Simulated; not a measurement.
Below: the absorbance of the free sheet against photon energy of ZnH2SO (model structure).

Level of theory: DFT, LDA, plane-wave PAW, default files, scalar-relativistic, independent-particle optical response without local fields. Settings: response mesh 12×10×1, line width 0.15 eV, cutoff 420 eV, fixed occupations, geometry relaxed. Values taken over the cell's volume include its vacuum. Excitons and phonon-assisted transitions are missing, and so are local fields; LDA gaps are as a rule too small, which pulls the onset down and the polarisability up.

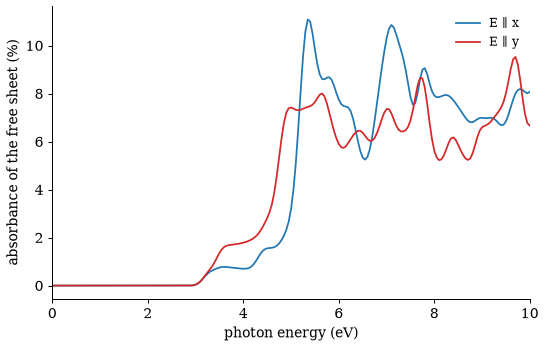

Absorbance of the free sheet, plotted against photon energy.

What are the main numbers here, and why do they look so?

Distinct peaks of the absorbance of the free sheet (E ∥ x) stand at 5.35, 7.10 and 7.80 eV; the one at 5.35 eV is strongest. It passes 3 % of its top at 3.2 eV. Light drives vertical transitions, so the absorption sets in only above the least direct gap, 3.16 eV, apart from the broadening.

Run time: 49 s on 4 threads of Intel Xeon Platinum 8488C (Sapphire Rapids), shared host (SCF and optical response, LDA, ZnH2SO, 5 atoms, k-mesh 8×7×1, cutoff 420 eV, dense mesh 12×10×1).

[Hosts, paths, dates, database ids (printed as entryN), source tags and the programs' standing remarks are cut or masked in the printed files.]
